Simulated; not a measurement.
# InSb: scans of the energy surface, part 3 of 3

This session takes InSb and sets out to break the symmetry and see whether a relaxation comes back and disturb the structure and relax it again.

DFT PBEsol, scalar-relativistic, plane waves, PAW. Earlier steps stand in the parts before.

## (7) Single point of the disturbed structure

input.yaml reads:

```yaml
crystal:
  lattice:
    - [0.0, 3.2599290648, 3.2599290648]
    - [3.2599290648, 0.0, 3.2599290648]
    - [3.2599290648, 3.2599290648, 0.0]
  atoms:
    - { symbol: In, position: [0.0159078103, -0.0134769916, -0.00798531] }
    - { symbol: Sb, position: [0.7340921897, 0.7634769916, 0.75798531] }
basis:
  ecutwfc: 420
kpoints:
  mp_grid: { grid: [10, 10, 10] }
hamiltonian:
  xc: pbesol
scf:
  occupations: { method: gaussian, width: 0.15 }
output:
  forces: true
  stress: true
  eigenvalues: true
```

Started as:

```
> dft run input.yaml --threads 2 --pin off --max-ram 5120MiB --backend cpu --events-out ev --progress --plain --runs-dir out
```

Log, cut to the lines that bear on the results:

```text
Warning: RAYON_NUM_THREADS=2 ignored (pool sized by the plan → 2); use --threads N
[...]
Pseudopotentials: kind: paw
Pseudopotential: In, paw, valence charge 13, recommended cutoff 420 eV (normal), In.paw
Pseudopotential: Sb, paw, valence charge 15, recommended cutoff 420 eV (normal), Sb.paw
Functional definition: PBEsol
[...]
Crystal: 2 atoms, lattice volume = 69.287 Å³
[...]
  atom   2  Sb    -0.92021989     0.38568020     0.23481216
[...]
--- Stress (GPa, compression-positive) ---
        0.105577      -0.547339      -0.975678
       -0.547339       0.435329       2.392779
       -0.975678       2.392779       0.486516
  P = ⅓ Tr σ = 0.3425 GPa (3.425 kbar)
--- Band table (eV; the first three rows and the last of 504) ---
  k-point 0: bands = ["-21.5198", "-21.5089", "-21.4878", "-21.4779", "-21.4725", "-7.5638", "-7.5363", "-7.5093", "-7.4491", "-7.4465", "-3.6399", "6.6013", "6.6698", "7.0472", "7.2671", "9.7539", "9.9041", "10.2374"]
[...]
```

Wall time 38 s (2 threads of Arm Neoverse V1, shared host); peak memory 0.86 GiB.

## (8) Relaxation of the disturbed structure

input.yaml, as its differences from that of step 7:

```diff
@@ -20 +20,6 @@
   eigenvalues: true
+relax:
+  adjacent_minimum: "off"
+  f_tol: 0.01
+  max_steps: 80
+  cell: { stress_tol: 0.1 }
```

Started as:

```
> dft run input.yaml --threads 2 --pin off --max-ram 5120MiB --backend cpu --events-out ev --progress --plain --runs-dir out
```

Log:

```text
Warning: RAYON_NUM_THREADS=2 ignored (pool sized by the plan → 2); use --threads N
Engine: dft, aarch64-unknown-linux-gnu
Pseudopotentials: kind: paw
Pseudopotential: In, paw, valence charge 13, recommended cutoff 420 eV (normal), In.paw
Pseudopotential: Sb, paw, valence charge 15, recommended cutoff 420 eV (normal), Sb.paw
Functional definition: PBEsol
  exchange = pbesol_x
  correlation = pbesol_c
Crystal: 2 atoms, lattice volume = 69.287 Å³
Basis set: ecut = 420 eV, 1363 PW (Γ), exchange–correlation on 64×64×64 points (8 copies of the dense FFT grid, shifted against one another)
Bands: 18, of which v1, the nominal top of the filled ones, is band 14 counted from 1 (13 counted from 0)
Symmetry: 1 space group operations
Space group: P1 (ITA 1), of the structure as read, at distance tolerance 4.1e-5 Å
k-points: 504 of 1000 (time reversal used)
Non-local potential: In, projectors of the file, l = 0: 2, l = 1: 2, l = 2: 2, l = 3: 2
Non-local potential: Sb, projectors of the file, l = 0: 2, l = 1: 2, l = 2: 2, l = 3: 2
PAW form: soft (Blöchl's): semilocal exchange-correlation on the pseudo side does not see the compensation charge
PAW frozen core: In, regenerated for the run's functional, and the local potential with it (the file was generated under x = pbe(κ = 0.804, μ = 0.2195149727645171), c = pbe(β = 0.06672455060314922))
PAW frozen core: Sb, regenerated for the run's functional, and the local potential with it (the file was generated under x = pbe(κ = 0.804, μ = 0.2195149727645171), c = pbe(β = 0.06672455060314922))
PAW one-centre angular grid: In, 590 points (default); XC on 64 Gauss nodes
PAW one-centre angular grid: Sb, 590 points (default); XC on 64 Gauss nodes
Initial density: superposition of atomic densities (neutral atoms: chi_scale 0, normalization atom), corrected by the library's trained network
Initial wavefunctions: pseudopotential atomic-orbital guess
Functional: x = pbesol(κ = 0.804, μ = 0.12345679012345678), c = pbesol(β = 0.046)
SCF iter   1: F=—  HF=-11933.579288 eV  |F-HF|=—  |Δ(HF+E_count)|=         —  Δρ=3.47e-3  dr2=1.26e-2  ethr=1.77e-3  ⟨swp⟩=5.6  Hψ=45891  notcnv=0
preconditioner: auto → Kerker (q_TF=auto, 2.346 Å⁻¹)  [metal: Δε(μ)=0.101 eV  Ē_g=13.879 eV  σ=0.150 eV  W_gap=0.35  n_scr=14 (ndim 8)  ℏωp=18.9 eV  f_vac=0.115  D(μ)=0.08/eV (n_scr^D=0)]
SCF iter   2: F=—  HF=-11933.574589 eV  |F-HF|=—  |Δ(HF+E_count)|=   4.70e-3  Δρ=2.23e-3  dr2=5.95e-3  ethr=4.49e-5  ⟨swp⟩=1.8  Hψ=14803  notcnv=0
SCF iter   3: F=—  HF=-11933.573553 eV  |F-HF|=—  |Δ(HF+E_count)|=   1.04e-3  Δρ=1.08e-3  dr2=6.19e-4  ethr=2.13e-5  ⟨swp⟩=2.3  Hψ=14355  notcnv=0
SCF iter   4: F=—  HF=-11933.573577 eV  |F-HF|=—  |Δ(HF+E_count)|=   2.33e-5  Δρ=4.15e-4  dr2=2.49e-4  ethr=2.21e-6  ⟨swp⟩=2.8  Hψ=18709  notcnv=0
SCF iter   5: F=—  HF=-11933.573637 eV  |F-HF|=—  |Δ(HF+E_count)|=   6.00e-5  Δρ=2.78e-4  dr2=9.56e-5  ethr=8.88e-7  ⟨swp⟩=2.0  Hψ=9861  notcnv=0
SCF iter   6: F=—  HF=-11933.573667 eV  |F-HF|=—  |Δ(HF+E_count)|=   3.07e-5  Δρ=1.34e-4  dr2=1.35e-5  ethr=3.42e-7  ⟨swp⟩=2.0  Hψ=11062  notcnv=0
SCF iter   7: F=—  HF=-11933.573668 eV  |F-HF|=—  |Δ(HF+E_count)|=   4.76e-7  Δρ=1.98e-5  dr2=2.87e-7  ethr=4.81e-8  ⟨swp⟩=2.0  Hψ=13612  notcnv=0
SCF iter   8: F=-11933.573668 eV  HF=-11933.573668 eV  |F-HF|=2.47e-9  |Δ(HF+E_count)|=   1.55e-7  Δρ=5.84e-6  dr2=2.23e-8  ethr=3.57e-10  ⟨swp⟩=6.9  Hψ=43780  notcnv=0
SCF 1 converged in 8 iterations: F = -11933.573668 eV  dr2 = 2.23e-8
relax step   1: F+E_penalty+E_count = -11933.57366795 eV  Δ(F+E_penalty+E_count) = +0.000e0 eV  max|allowed force component| = 9.202e-1 eV/Å  Δτ_max = 0.0000 Å  P = +0.342 GPa  Ω = 69.287 Å³  (8 SCF iters, dr2 threshold 1.00e-7 eV, accepted)
Crystal: 2 atoms, lattice volume = 68.168 Å³
Basis set: ecut = 420 eV, 1355 PW (Γ), exchange–correlation on 64×64×64 points (8 copies of the dense FFT grid, shifted against one another)
Initial density: handed on by an earlier stage of this run
Initial wavefunctions: those handed on with the density
iter 1 solved again at ethr=1.11e-4 eV; its pass at ethr=3.10e-3 eV (dr2=3.12e-2 eV) is discarded
SCF iter   1: F=—  HF=-11933.540616 eV  |F-HF|=—  |Δ(HF+E_count)|=         —  Δρ=9.06e-3  dr2=3.10e-2  ethr=1.11e-4  ⟨swp⟩=1.2  Hψ=59670  notcnv=0
preconditioner: auto → Kerker (q_TF=auto, 2.352 Å⁻¹)  [metal: Δε(μ)=0.124 eV  Ē_g=13.982 eV  σ=0.150 eV  W_gap=0.40  n_scr=14 (ndim 8)  ℏωp=19.1 eV  f_vac=0.088  D(μ)=0.09/eV (n_scr^D=0)]
SCF iter   2: F=—  HF=-11933.533565 eV  |F-HF|=—  |Δ(HF+E_count)|=   7.05e-3  Δρ=4.74e-3  dr2=1.05e-2  ethr=1.11e-4  ⟨swp⟩=2.3  Hψ=11427  notcnv=0
SCF iter   3: F=—  HF=-11933.531541 eV  |F-HF|=—  |Δ(HF+E_count)|=   2.02e-3  Δρ=9.50e-4  dr2=1.18e-3  ethr=3.73e-5  ⟨swp⟩=2.0  Hψ=13546  notcnv=0
SCF iter   4: F=—  HF=-11933.531481 eV  |F-HF|=—  |Δ(HF+E_count)|=   5.96e-5  Δρ=3.01e-4  dr2=1.22e-4  ethr=4.20e-6  ⟨swp⟩=2.0  Hψ=11356  notcnv=0
SCF iter   5: F=—  HF=-11933.531523 eV  |F-HF|=—  |Δ(HF+E_count)|=   4.12e-5  Δρ=9.66e-5  dr2=9.26e-6  ethr=4.35e-7  ⟨swp⟩=2.3  Hψ=12760  notcnv=0
SCF iter   6: F=—  HF=-11933.531529 eV  |F-HF|=—  |Δ(HF+E_count)|=   6.60e-6  Δρ=2.97e-5  dr2=8.17e-7  ethr=3.31e-8  ⟨swp⟩=3.0  Hψ=16164  notcnv=0
SCF iter   7: F=-11933.531530 eV  HF=-11933.531530 eV  |F-HF|=7.61e-8  |Δ(HF+E_count)|=   5.32e-7  Δρ=1.15e-5  dr2=1.44e-7  ethr=7.14e-10  ⟨swp⟩=6.6  Hψ=42027  notcnv=0
SCF 2 converged in 7 iterations: F = -11933.531530 eV  dr2 = 1.44e-7
relax step   2: F+E_penalty+E_count = -11933.53152975 eV  Δ(F+E_penalty+E_count) = +4.214e-2 eV  max|allowed force component| = 1.167e0 eV/Å  Δτ_max = 0.1731 Å  P = +1.190 GPa  Ω = 68.168 Å³  energy of the carried Pulay correction = +2.148e-4 eV  (7 SCF iters, dr2 threshold 2.00e-7 eV, rejected (line search))
Crystal: 2 atoms, lattice volume = 68.731 Å³
iter 1 solved again at ethr=3.91e-5 eV; its pass at ethr=3.10e-3 eV (dr2=1.09e-2 eV) is discarded
SCF iter   1: F=—  HF=-11933.651755 eV  |F-HF|=—  |Δ(HF+E_count)|=         —  Δρ=5.27e-3  dr2=1.08e-2  ethr=3.91e-5  ⟨swp⟩=1.5  Hψ=58274  notcnv=0
preconditioner: auto → none  [insulator: Δε(μ)=0.433 eV  Ē_g=13.938 eV  σ=0.150 eV  W_gap=0.75  n_scr=14 (ndim 8)  ℏωp=19.0 eV  f_vac=0.098  D(μ)=0.03/eV (n_scr^D=0)  ε∞_Penn≈2.9]
SCF iter   2: F=—  HF=-11933.648757 eV  |F-HF|=—  |Δ(HF+E_count)|=   3.00e-3  Δρ=2.07e-3  dr2=1.62e-3  ethr=3.85e-5  ⟨swp⟩=2.0  Hψ=11649  notcnv=0
SCF iter   3: F=—  HF=-11933.648554 eV  |F-HF|=—  |Δ(HF+E_count)|=   2.02e-4  Δρ=5.27e-4  dr2=1.37e-4  ethr=5.77e-6  ⟨swp⟩=2.1  Hψ=11046  notcnv=0
SCF iter   4: F=—  HF=-11933.648529 eV  |F-HF|=—  |Δ(HF+E_count)|=   2.55e-5  Δρ=9.89e-5  dr2=4.55e-6  ethr=4.88e-7  ⟨swp⟩=2.0  Hψ=13591  notcnv=0
SCF iter   5: F=—  HF=-11933.648530 eV  |F-HF|=—  |Δ(HF+E_count)|=   1.33e-6  Δρ=3.04e-5  dr2=7.68e-7  ethr=1.62e-8  ⟨swp⟩=2.0  Hψ=13631  notcnv=0
SCF iter   6: F=—  HF=-11933.648530 eV  |F-HF|=—  |Δ(HF+E_count)|=   8.03e-8  Δρ=6.06e-6  dr2=1.10e-8  ethr=2.74e-9  ⟨swp⟩=2.0  Hψ=13608  notcnv=0
SCF iter   7: F=—  HF=-11933.648530 eV  |F-HF|=—  |Δ(HF+E_count)|=   9.81e-9  Δρ=9.02e-7  dr2=7.52e-10  ethr=3.91e-11  ⟨swp⟩=3.0  Hψ=16121  notcnv=0
SCF iter   8: F=-11933.648530 eV  HF=-11933.648530 eV  |F-HF|=1.82e-12  |Δ(HF+E_count)|=  2.55e-10  Δρ=2.57e-7  dr2=3.02e-11  ethr=1.00e-12  ⟨swp⟩=5.6  Hψ=38693  notcnv=0
SCF 3 converged in 8 iterations: F = -11933.648530 eV  dr2 = 3.02e-11
relax step   3: F+E_penalty+E_count = -11933.64853015 eV  Δ(F+E_penalty+E_count) = -7.486e-2 eV  max|allowed force component| = 5.502e-3 eV/Å  Δτ_max = 0.0746 Å  P = +0.335 GPa  Ω = 68.731 Å³  energy of the carried Pulay correction = +1.062e-4 eV  (8 SCF iters, accepted)
Crystal: 2 atoms, lattice volume = 69.093 Å³
iter 1 solved again at ethr=1.89e-7 eV; its pass at ethr=3.10e-3 eV (dr2=5.28e-5 eV) is discarded
SCF iter   1: F=—  HF=-11933.648992 eV  |F-HF|=—  |Δ(HF+E_count)|=         —  Δρ=1.44e-4  dr2=1.57e-5  ethr=1.89e-7  ⟨swp⟩=3.0  Hψ=56174  notcnv=0
preconditioner: auto → none  [insulator: Δε(μ)=0.443 eV  Ē_g=13.896 eV  σ=0.150 eV  W_gap=0.79  n_scr=14 (ndim 8)  ℏωp=19.0 eV  f_vac=0.101  D(μ)=0.03/eV (n_scr^D=0)  ε∞_Penn≈2.9]
SCF iter   2: F=—  HF=-11933.648993 eV  |F-HF|=—  |Δ(HF+E_count)|=   6.66e-7  Δρ=6.97e-5  dr2=3.06e-6  ethr=5.60e-8  ⟨swp⟩=1.7  Hψ=11946  notcnv=0
SCF iter   3: F=—  HF=-11933.648993 eV  |F-HF|=—  |Δ(HF+E_count)|=   8.25e-7  Δρ=1.78e-5  dr2=3.44e-7  ethr=1.09e-8  ⟨swp⟩=2.9  Hψ=15399  notcnv=0
SCF iter   4: F=-11933.648993 eV  HF=-11933.648993 eV  |F-HF|=4.31e-9  |Δ(HF+E_count)|=   9.82e-8  Δρ=4.70e-6  dr2=9.69e-9  ethr=7.14e-10  ⟨swp⟩=6.6  Hψ=41923  notcnv=0
SCF 4 converged in 4 iterations: F = -11933.648993 eV  dr2 = 9.69e-9
relax step   4: F+E_penalty+E_count = -11933.64899331 eV  Δ(F+E_penalty+E_count) = -4.632e-4 eV  max|allowed force component| = 1.144e-3 eV/Å  Δτ_max = 0.0006 Å  P = +0.105 GPa  Ω = 69.093 Å³  energy of the carried Pulay correction = +3.713e-5 eV  (4 SCF iters, dr2 threshold 2.00e-7 eV, accepted)
Crystal: 2 atoms, lattice volume = 69.260 Å³
iter 1 solved again at ethr=4.22e-8 eV; its pass at ethr=3.10e-3 eV (dr2=1.18e-5 eV) is discarded
SCF iter   1: F=—  HF=-11933.649021 eV  |F-HF|=—  |Δ(HF+E_count)|=         —  Δρ=6.87e-5  dr2=3.44e-6  ethr=4.22e-8  ⟨swp⟩=3.0  Hψ=56293  notcnv=0
preconditioner: auto → none  [insulator: Δε(μ)=0.443 eV  Ē_g=13.886 eV  σ=0.150 eV  W_gap=0.80  n_scr=14 (ndim 8)  ℏωp=18.9 eV  f_vac=0.101  D(μ)=0.04/eV (n_scr^D=0)  ε∞_Penn≈2.9]
SCF iter   2: F=—  HF=-11933.649022 eV  |F-HF|=—  |Δ(HF+E_count)|=   8.51e-7  Δρ=3.38e-5  dr2=7.08e-7  ethr=1.23e-8  ⟨swp⟩=1.5  Hψ=11327  notcnv=0
SCF iter   3: F=—  HF=-11933.649022 eV  |F-HF|=—  |Δ(HF+E_count)|=   2.33e-7  Δρ=7.68e-6  dr2=6.68e-8  ethr=2.53e-9  ⟨swp⟩=2.3  Hψ=12485  notcnv=0
SCF iter   4: F=-11933.649022 eV  HF=-11933.649022 eV  |F-HF|=8.48e-10  |Δ(HF+E_count)|=   1.86e-8  Δρ=2.16e-6  dr2=2.11e-9  ethr=1.25e-10  ⟨swp⟩=5.7  Hψ=37070  notcnv=0
SCF 5 converged in 4 iterations: F = -11933.649022 eV  dr2 = 2.11e-9
relax step   5: F+E_penalty+E_count = -11933.64902247 eV  Δ(F+E_penalty+E_count) = -2.916e-5 eV  max|allowed force component| = 3.243e-5 eV/Å  Δτ_max = 0.0002 Å  P = +0.001 GPa  Ω = 69.260 Å³  energy of the carried Pulay correction = +5.210e-6 eV  (4 SCF iters, dr2 threshold 3.49e-8 eV, accepted)
Initial wavefunctions: pseudopotential atomic-orbital guess (no wavefunctions were taken with the density)
iter 1 solved again at ethr=5.32e-7 eV; its pass at ethr=3.10e-3 eV (dr2=1.49e-4 eV) is discarded
SCF iter   1: F=—  HF=-11933.649018 eV  |F-HF|=—  |Δ(HF+E_count)|=         —  Δρ=3.56e-6  dr2=8.52e-9  ethr=5.32e-7  ⟨swp⟩=3.0  Hψ=69212  notcnv=0
eigensolver tolerance schedule: the retry pair's looser diagonalisation over-reported the residual by 17482.45 of it (diagonalisation noise at an unbounded share of the residual, at the tolerance the schedule requests for it); recorded, not acted on — ethr = c·dr2/N_el stays at c = 1.0e-1
preconditioner: auto → none  [insulator: Δε(μ)=0.443 eV  Ē_g=13.886 eV  σ=0.150 eV  W_gap=0.80  n_scr=14 (ndim 8)  ℏωp=18.9 eV  f_vac=0.100  D(μ)=0.04/eV (n_scr^D=0)  ε∞_Penn≈2.9]
SCF iter   2: F=—  HF=-11933.649019 eV  |F-HF|=—  |Δ(HF+E_count)|=   3.92e-7  Δρ=1.92e-6  dr2=5.02e-9  ethr=3.04e-11  ⟨swp⟩=3.7  Hψ=23442  notcnv=0
SCF iter   3: F=—  HF=-11933.649019 eV  |F-HF|=—  |Δ(HF+E_count)|=   1.28e-9  Δρ=9.66e-7  dr2=8.17e-10  ethr=1.79e-11  ⟨swp⟩=2.3  Hψ=11258  notcnv=0
SCF iter   4: F=-11933.649019 eV  HF=-11933.649019 eV  |F-HF|=7.28e-12  |Δ(HF+E_count)|=  2.78e-10  Δρ=2.77e-7  dr2=5.36e-11  ethr=1.00e-12  ⟨swp⟩=4.4  Hψ=40129  notcnv=0
SCF 6 converged in 4 iterations: F = -11933.649019 eV  dr2 = 5.36e-11
relax step   6: F+E_penalty+E_count = -11933.64901876 eV  Δ(F+E_penalty+E_count) = +3.711e-6 eV  max|allowed force component| = 3.231e-5 eV/Å  Δτ_max = 0.0000 Å  P = +0.001 GPa  Ω = 69.260 Å³  stress off target by 2.24e-3 GPa  SCF on the basis re-selected at this cell (its energy is not comparable with the rows above)  (4 SCF iters)
basis re-selected at this cell: Δ(F+E_penalty+E_count) = +3.711e-6 eV, ΔP = -0.000 GPa vs the last step (what re-selecting the basis moved, of the pressure what is left beyond the Pulay correction that the steps carried, after the strain that the cell walked since its last selection, with what the two solves' SCF thresholds leave and, on support functions, any second-order correction that the steps lacked; it is no measure of the basis error at this ecutwfc). This SCF's stress stands 2.24e-3 GPa from its target on what of the cell is left free (relax.cell.stress_tol is 1.00e-1 GPa) and its largest allowed force component is 3.23e-5 eV/Å (relax.f_tol is 1.00e-2 eV/Å): within both
SCF converged after 4 iterations
Free energy (F): -11933.649019 eV
Harris-Foulkes:  -11933.649019 eV  (|F-HF|=7.28e-12)
Internal energy: -11933.648625 eV  (E = F + TS)
E sigma→0 (E₀):  -11933.648822 eV
Entropy (-TS):   -0.000394 eV (-0.197 meV/atom)
Fermi energy:    7.092367 eV
--- Per-component energies (eV) ---
  E_band       = -269.224540
  E_kinetic    = 450.987064
  E_local      = -3226.478754  (includes V_loc(G=0)·N_el)
  E_nonlocal   = 732.991978
  E_hartree    = 1384.142058
  E_xc         = -350.595434
  E_vxc        = -196.078538  (∫ρ·V_xc dr)
  E_paw        = -8584.751160  (= ΣΔE_a)
  E_vpaw       = -798.930299  (= ΣTr[D̂ρ^β])
  E_aug_tail   = 0.000024  (compensation charges beyond the density's cutoff)
  E_ewald      = -2340.512160
  E_core_change = 0.567760  (= ΣΔE_core)
  E_smearing   = -0.000394  (= −TS)
  E_closure    = 0.000000  (closes the sum)
  Σ components = -11933.649019   (vs F -11933.649019, Δ=0.00e0)
--- Forces (eV/Å), atoms counted from 1 ---
  atom   1  In    -0.00003075     0.00001881     0.00003231
  atom   2  Sb     0.00003075    -0.00001880    -0.00003231
  max |Σ_I F_I| component: 1.91e-8 eV/Å
--- Stress (GPa, compression-positive) ---
       -0.001395       0.000098      -0.000032
        0.000098       0.001674      -0.000033
       -0.000032      -0.000033       0.002240
  P = ⅓ Tr σ = 0.0008 GPa (0.008 kbar)
--- Band table (eV; the first three rows and the last of 504) ---
  k-point 0: bands = ["-21.4897", "-21.4897", "-21.4897", "-21.4737", "-21.4737", "-7.4986", "-7.4986", "-7.4986", "-7.4171", "-7.4171", "-3.6321", "6.6298", "7.0033", "7.0039", "7.0040", "9.9505", "9.9506", "9.9508"]
  k-point 1: bands = ["-21.4897", "-21.4897", "-21.4896", "-21.4736", "-21.4736", "-7.5032", "-7.4966", "-7.4966", "-7.4173", "-7.4173", "-3.5431", "5.4518", "6.8673", "6.8678", "7.7410", "10.1328", "10.1411", "10.1413"]
  k-point 2: bands = ["-21.4897", "-21.4894", "-21.4894", "-21.4735", "-21.4735", "-7.5149", "-7.4914", "-7.4914", "-7.4176", "-7.4176", "-3.2868", "4.0501", "6.5737", "6.5743", "7.8636", "10.5218", "10.5218", "10.9967"]
  k-point 503: bands = ["-21.4897", "-21.4888", "-21.4888", "-21.4732", "-21.4732", "-7.5450", "-7.4801", "-7.4801", "-7.4160", "-7.4159", "-2.3080", "1.4450", "6.0225", "6.0233", "7.4472", "10.7929", "10.7936", "12.9841"]
--- Relaxed structure (5 steps of the walk, 4 accepted, 1 SCFs on fresh bases) ---
  F+E_penalty+E_count = -11933.64901876 eV   max|allowed force component| = 3.231e-5 eV/Å   (the final SCF, on the basis selected at the relaxed cell)
  cell:  # Å, volume = 69.2601 Å³
    - [3.872362921337292e-6, 3.259398718782973, 3.2593316798698786]
    - [3.2597679595445777, -3.6937035187667047e-6, 3.2593392459363186]
    - [3.259762228494321, 3.2594005537991566, 2.037346737765335e-6]
  atoms:
    - { symbol: In, position: [-1.3112835747694195e-6, 6.466115945456502e-7, 3.669779314675963e-7] }
    - { symbol: Sb, position: [0.750001311283575, 0.7499993533884054, 0.7499996330220686] }
```

Wall time 4.2 min (2 threads of Arm Neoverse V1, shared host); peak memory 0.93 GiB.

Step by step:

```csv
step,E - E(step 1) (eV/cell),largest force component (eV/Å),pressure (GPa),volume (Å³)
1,0.0000,0.9202,0.34,69.29
2,0.0421,1.1670,1.19,68.17
3,-0.0749,0.0055,0.33,68.73
4,-0.0753,0.0011,0.11,69.09
5,-0.0754,0.0000,0.00,69.26
6,-0.0754,0.0000,0.00,69.26
```

Step 1 is the start. Step 6 repeats the geometry before it on a plane-wave basis chosen anew for that cell, so its energy need not be comparable with the rows above. Step 2 was tried and not accepted.

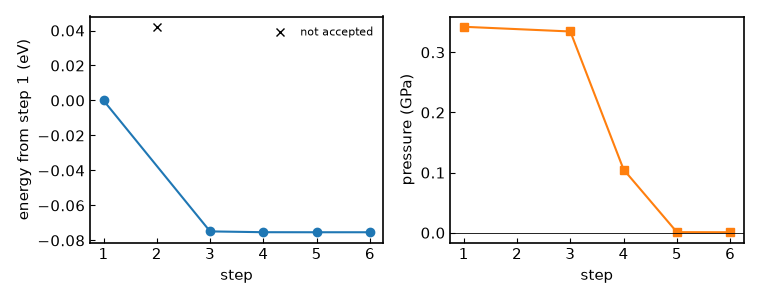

Energy and pressure along the relaxation.

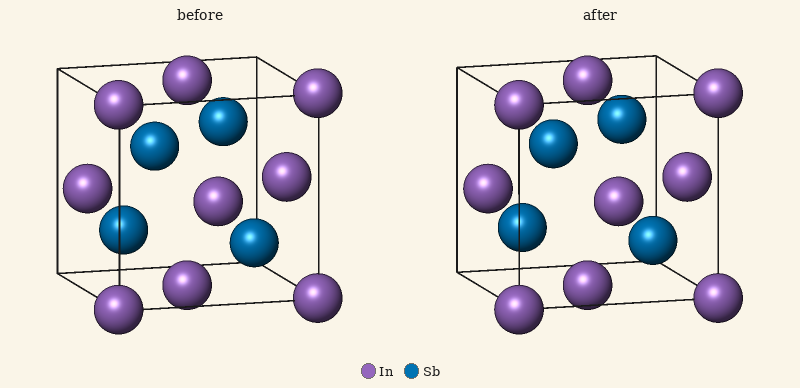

Before and after, at one scale. The change is too small to see at this scale.

|  | before | after | change |
| --- | --- | --- | --- |
| a (Å) | 4.610 | 4.609 | 0.0 % |
| b (Å) | 4.610 | 4.610 | 0.0 % |
| c (Å) | 4.610 | 4.610 | 0.0 % |
| volume (Å³/atom) | 34.64 | 34.63 | 0.0 % |
| shortest distance (Å) | 2.705 | 2.823 | +4.4 % |
| space group (0.01 Å) | P1 | F-43m | changed |

## (9) Results

This closing draws on all 3 parts. Changes of volume or cell count from the first structure of part 1.

```
                                                                           quantity                                      value
                    cost of the disturbance (symmetry broken, then relaxed, step 3)                             694.3 meV/atom
  end of the relaxation, from the reference (symmetry broken, then relaxed, step 3)                              +0.0 meV/atom
                          final space group (symmetry broken, then relaxed, step 3)  F-43m (tolerance 0.05 Å; reference F-43m)
                              volume change (symmetry broken, then relaxed, step 3)                                    -0.05 %
                  cost of the disturbance (test of stability by relaxation, step 6)                              37.7 meV/atom
end of the relaxation, from the reference (test of stability by relaxation, step 6)                              -0.0 meV/atom
                        final space group (test of stability by relaxation, step 6)  F-43m (tolerance 0.05 Å; reference F-43m)
                            volume change (test of stability by relaxation, step 6)                                    -0.04 %
```

In words: Symmetry broken, then relaxed, step 3: it comes back to the reference (within 1.5 meV/atom), so the structure resists this disturbance. Test of stability by relaxation, step 6: the relaxation returns to the undisturbed structure, within 1.5 meV/atom: a sign of a true local minimum against this disturbance. These runs have no spin-orbit coupling; with Sb it would split and shift bands.
